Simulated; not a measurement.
# C3H6O: single points with varied inputs, part 2 of 2

Gaussian basis; the settings change from run to run. The steps go on from the part before.

## 6. B3LYP/def2-TZVPD

This run has D3(BJ) dispersion.

in.yaml

```yaml
crystal:
  periodic: [false, false, false]
  atoms:
    - {symbol: C, position_ang: [-0.699760, 0.546031, 0.734795]}
    - {symbol: C, position_ang: [0.018319, -0.616060, 0.059532]}
    - {symbol: C, position_ang: [0.913323, -0.143107, -1.045887]}
    - {symbol: O, position_ang: [0.888688, -0.545299, -2.175931]}
    - {symbol: H, position_ang: [-1.282979, 0.197728, 1.588380]}
    - {symbol: H, position_ang: [0.010075, 1.292747, 1.100235]}
    - {symbol: H, position_ang: [-1.381830, 1.042841, 0.041613]}
    - {symbol: H, position_ang: [-0.679231, -1.351735, -0.344954]}
    - {symbol: H, position_ang: [0.658482, -1.124136, 0.792524]}
    - {symbol: H, position_ang: [1.637914, 0.649789, -0.747406]}
basis:
  gaussian: {orbitals: def2-TZVPD}
hamiltonian: {xc: {name: B3LYP}, dispersion: d3bj}
```

On the command line:

```sh
$ dft run in.yaml --threads 4 --pin off --events-out ev --progress --plain --max-ram 10444MiB
```

Output, cut to the lines that bear on the results:

```text
Functional definition: B3LYP
  name "B3LYP"
  cite "Stephens, Devlin, Chabalowski & Frisch, J. Phys. Chem. 98, 11623 (1994) doi:10.1021/j100096a001"
  cite "Becke, Phys. Rev. A 38, 3098 (1988) doi:10.1103/PhysRevA.38.3098"
  cite "Lee, Yang & Parr, Phys. Rev. B 37, 785 (1988) doi:10.1103/PhysRevB.37.785"
  cite "Vosko, Wilk & Nusair, Can. J. Phys. 58, 1200 (1980) doi:10.1139/p80-159"
[...]
1012 factors; their error is unknown
[...]
mean field -5257.97620856 eV, -193.2270616804 hartree, gradient 3.9e-5 eV, S^2 0.000000; 0 other end points of the search recorded, 0 dependent functions left out
reference -5257.97649574 eV, -193.2270722341 hartree; 16, 16 occupied and 189, 189 virtual orbitals, 1012 factors
Total energy: -5258.24625444 eV, -193.2369856835 hartree
```

Run time: 1.6 s. Hardware: 4 threads of Arm Neoverse V2, shared host.

## 7. RPA/def2-SVP

Options: correlated electrons set to outside_noble_gas.

in.yaml, as its differences from that of step 6:

```diff
@@ -14,3 +14,4 @@
 basis:
-  gaussian: {orbitals: def2-TZVPD}
-hamiltonian: {xc: {name: B3LYP}, dispersion: d3bj}
+  gaussian: {orbitals: def2-SVP}
+hamiltonian: {xc: {name: r2SCAN}}
+correlation: {method: rpa, electrons: outside_noble_gas}
```

Launched as before.

Output, cut to the lines that bear on the results:

```text
Functional definition: r2SCAN
  name "r2SCAN"
  cite "Furness, Kaplan, Ning, Perdew & Sun, J. Phys. Chem. Lett. 11, 8208 (2020) doi:10.1021/acs.jpclett.0c02405"
  cite "Furness, Kaplan, Ning, Perdew & Sun, J. Phys. Chem. Lett. 11, 9248 (2020) doi:10.1021/acs.jpclett.0c03077"
  parent r2scan
[...]
876 factors; integrals over basis functions are off by at most 1.2e-3 eV
[...]
mean field -5248.56941576 eV, -192.8813684210 hartree, gradient 1.2e-6 eV, S^2 0.000000; 0 other end points of the search recorded, 0 dependent functions left out
4 core orbitals not correlated: weight in the atoms' cores, before any rotation towards them, 1.000 or more for the frozen orbitals, at most 0.000 for the correlated occupied ones
reference -5218.72336997 eV, -191.7845464688 hartree; 12, 12 occupied and 70, 70 virtual orbitals, 876 factors
Total energy: -5243.92294342 eV, -192.7106137119 hartree
```

Wall time 1.4 s (4 threads of Arm Neoverse V2, shared host).

## 8. CCSD(T)/6-31++G**

Set apart from the defaults: correlated electrons set to outside_noble_gas.

in.yaml, as its differences from that of step 7:

```diff
@@ -14,4 +14,4 @@
 basis:
-  gaussian: {orbitals: def2-SVP}
-hamiltonian: {xc: {name: r2SCAN}}
-correlation: {method: rpa, electrons: outside_noble_gas}
+  gaussian: {orbitals: "6-31++G**"}
+hamiltonian: {xc: {name: HF}}
+correlation: {method: ccsd_t, electrons: outside_noble_gas}
```

The command is unchanged.

Output, cut to the lines that bear on the results:

```text
Functional definition: HF
  name "HF"
  cite "Fock, Z. Phys. 61, 126 (1930) doi:10.1007/BF01340294"
  parent pbe
[...]
1014 factors; integrals over basis functions are off by at most 1.0e-3 eV
[...]
mean field -5223.62980949 eV, -191.9648547952 hartree, gradient 5.1e-6 eV, S^2 0.000000; 0 other end points of the search recorded, 0 dependent functions left out
4 core orbitals not correlated: weight in the atoms' cores, before any rotation towards them, 1.000 or more for the frozen orbitals, at most 0.000 for the correlated occupied ones
reference -5223.62980949 eV, -191.9648547952 hartree; 12, 12 occupied and 96, 96 virtual orbitals, 1014 factors
second order -16.49538936 eV of doubles, -0.00000000 eV of singles
cycle   1  -16.90892397 eV  change   -4.1e-1 eV  update   1.0e-1
[...]
cycle  10  -17.49199225 eV  change   -4.5e-6 eV  update   1.3e-5
perturbative correction -0.55792029 eV, -0.0205031923 hartree
Total energy: -5241.67972202 eV, -192.6281768460 hartree
```

Wall time 3.5 s (4 threads of Arm Neoverse V2, shared host); peak memory 0.57 GiB.

T1 0.014.

## 9. RPBE/6-31G

Set apart from the defaults: unrestricted orbitals, atoms shaken by 0.08 Å, relativity set to scalar, high accuracy.

in.yaml

```yaml
crystal:
  periodic: [false, false, false]
  atoms:
    - {symbol: C, position_ang: [-0.750709, 0.492046, 0.708975]}
    - {symbol: C, position_ang: [0.054547, -0.652525, 0.192544]}
    - {symbol: C, position_ang: [0.820780, -0.229536, -1.080174]}
    - {symbol: O, position_ang: [0.958026, -0.463692, -2.154020]}
    - {symbol: H, position_ang: [-1.209364, 0.111462, 1.541132]}
    - {symbol: H, position_ang: [-0.171949, 1.370692, 1.013295]}
    - {symbol: H, position_ang: [-1.391508, 1.037361, 0.005121]}
    - {symbol: H, position_ang: [-0.744489, -1.357301, -0.265587]}
    - {symbol: H, position_ang: [0.687328, -1.221521, 0.719200]}
    - {symbol: H, position_ang: [1.581816, 0.578663, -0.734074]}
basis:
  gaussian: {orbitals: 6-31G}
magnetization: {spin_polarized: true, initial_magnetization: 0}
hamiltonian: {xc: {name: RPBE}, pseudopotentials: {relativity: scalar}}
accuracy: high
output: {forces: true}
```

The command is unchanged.

Output, cut to the lines that bear on the results:

```text
Functional definition: RPBE
  name "RPBE"
  cite "Hammer, Hansen & Nørskov, Phys. Rev. B 59, 7413 (1999) doi:10.1103/PhysRevB.59.7413"
  cite "Perdew, Burke & Ernzerhof, Phys. Rev. Lett. 77, 3865 (1996) doi:10.1103/PhysRevLett.77.3865"
[...]
1243 factors; integrals over basis functions are off by at most 3.2e-9 eV
[...]
mean field -5254.66522348 eV, -193.1053852229 hartree, gradient 2.1e-8 eV, S^2 0.000000; 0 other end points of the search recorded, 0 dependent functions left out
[...]
reference -5254.66522560 eV, -193.1053853007 hartree; 16, 16 occupied and 32, 32 virtual orbitals, 1243 factors
Total energy: -5254.66522560 eV, -193.1053853007 hartree
Relativity: scalar
Atom 0 at    -0.750709     0.492046     0.708975 Å, force     1.737318     2.370063    -0.662259 eV/Å
Atom 1 at     0.054547    -0.652525     0.192544 Å, force    -4.547669    -0.210572    -6.873216 eV/Å
Atom 2 at     0.820780    -0.229536    -1.080174 Å, force     1.879733     5.741948    14.907973 eV/Å
Atom 3 at     0.958026    -0.463692    -2.154020 Å, force    -0.219959    -4.971592   -14.909027 eV/Å
Atom 4 at    -1.209364     0.111462     1.541132 Å, force    -2.160437    -0.496802     2.525858 eV/Å
Atom 5 at    -0.171949     1.370692     1.013295 Å, force     0.902259     0.009289     0.615724 eV/Å
Atom 6 at    -1.391508     1.037361     0.005121 Å, force    -0.707092    -0.989616    -0.440801 eV/Å
Atom 7 at    -0.744489    -1.357301    -0.265587 Å, force     0.807784     0.107125     0.909417 eV/Å
Atom 8 at     0.687328    -1.221521     0.719200 Å, force     2.620707    -1.887430     3.109431 eV/Å
Atom 9 at     1.581816     0.578663    -0.734074 Å, force    -0.312645     0.327587     0.816902 eV/Å
Dipole moment:    -0.168462     0.015361     0.464692 e Å
```

Wall time 1.6 s (4 threads of Arm Neoverse V2, shared host).

Largest force 16.086 eV/Å, dipole 2.38 D, ⟨S²⟩ 0.000.

## 10. wPBEh/aug-pcseg-2

Set apart from the defaults: charge -1, multiplicity 2, atoms shaken by 0.08 Å.

in.yaml

```yaml
crystal:
  periodic: [false, false, false]
  atoms:
    - {symbol: C, position_ang: [-0.620468, 0.457859, 0.674688]}
    - {symbol: C, position_ang: [0.111708, -0.493244, -0.047750]}
    - {symbol: C, position_ang: [0.946655, 0.002346, -1.060070]}
    - {symbol: O, position_ang: [0.946682, -0.565071, -2.181987]}
    - {symbol: H, position_ang: [-1.386449, 0.213931, 1.707195]}
    - {symbol: H, position_ang: [0.007725, 1.397638, 1.025865]}
    - {symbol: H, position_ang: [-1.434797, 1.063813, -0.074935]}
    - {symbol: H, position_ang: [-0.637257, -1.502527, -0.334180]}
    - {symbol: H, position_ang: [0.736736, -1.060817, 0.767456]}
    - {symbol: H, position_ang: [1.597150, 0.821020, -0.749675]}
basis:
  gaussian: {orbitals: aug-pcseg-2}
total_charge: -1
magnetization: {spin_polarized: true, initial_magnetization: 1}
hamiltonian: {xc: {name: wPBEh}}
```

Launched as before.

Output, cut to the lines that bear on the results:

```text
Functional definition: wPBEh
  name "wPBEh"
  cite "Heyd, Scuseria & Ernzerhof, J. Chem. Phys. 118, 8207 (2003) doi:10.1063/1.1564060"
  cite "Krukau, Vydrov, Izmaylov & Scuseria, J. Chem. Phys. 125, 224106 (2006) doi:10.1063/1.2404663"
  cite "Heyd & Scuseria, J. Chem. Phys. 120, 7274 (2004) doi:10.1063/1.1668634"
  cite "Ernzerhof & Perdew, J. Chem. Phys. 109, 3313 (1998) doi:10.1063/1.476928"
  cite "Perdew, Burke & Ernzerhof, Phys. Rev. Lett. 77, 3865 (1996) doi:10.1103/PhysRevLett.77.3865"
  parent pbe
[...]
1173 factors; their error is unknown
163 factors; integrals over basis functions are off by at most 1.5e-6 eV
[...]
mean field -5249.66122147 eV, -192.9214915408 hartree, gradient 4.0e-6 eV, S^2 0.751151; 10 other end points of the search recorded, 0 dependent functions left out
reference -5249.66127134 eV, -192.9214933736 hartree; 17, 16 occupied and 305, 306 virtual orbitals, 1173 factors
Total energy: -5249.66127134 eV, -192.9214933736 hartree
```

Wall time 31 s (4 threads of Arm Neoverse V2, shared host); peak memory 1.7 GiB.

⟨S²⟩ 0.751.

## 11. The runs in one table

```
              level  charge  multiplicity  geometry  functions  energy (eV)   time
  PBEsol/cc-pVTZ-DK       0             1   relaxed        204    -5232.726  1.2 s
r2SCANh/aug-cc-pVDZ       0             1   relaxed        146    -5253.017    4 s
  BHLYP/aug-pcseg-2       0             1   relaxed        322    -5254.807  2.7 s
 LC-wPBE/cc-pVTZ-DK       0             1    shaken        204    -5240.292  2.4 s
   B3LYP/def2-TZVPD       0             1   relaxed        205    -5258.246  1.6 s
       RPA/def2-SVP       0             1   relaxed         86    -5243.923  1.4 s
  CCSD(T)/6-31++G**       0             1   relaxed        112    -5241.680  3.5 s
         RPBE/6-31G       0             1    shaken         48    -5254.665  1.6 s
  wPBEh/aug-pcseg-2      -1             2    shaken        322    -5249.661   31 s
```

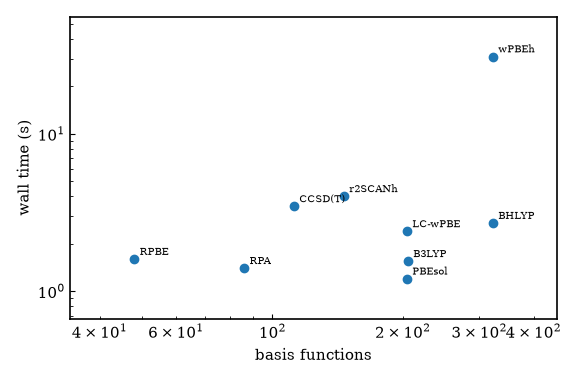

Wall time against the number of basis functions (shared host).

## 12. Summary of results

What follows sums up all 2 parts.

| quantity | value |
| --- | --- |
| runs | 9 |
| quickest | PBEsol/cc-pVTZ-DK, 1.2 s |
| slowest | wPBEh/aug-pcseg-2, 31 s |
| spread of total energies, same state and geometry | 25.5 eV |
| dipole, same state and geometry | 2.72 to 3.14 D |

wPBEh/aug-pcseg-2 took 26 times as long as PBEsol/cc-pVTZ-DK. The jobs differ in tasks and options as well as level. Total energies at one charge and spin differ by 26 eV between levels, so only differences within one level mean anything. At the PBE0-D4/def2-TZVP geometry and in the same state, runs without warnings or point charges leave forces up to 0.96 eV/Å (PBEsol/cc-pVTZ-DK), against 68.1 eV/Å where the atoms were moved. At that geometry and state the dipole changes by 15 % between the lowest and highest value.
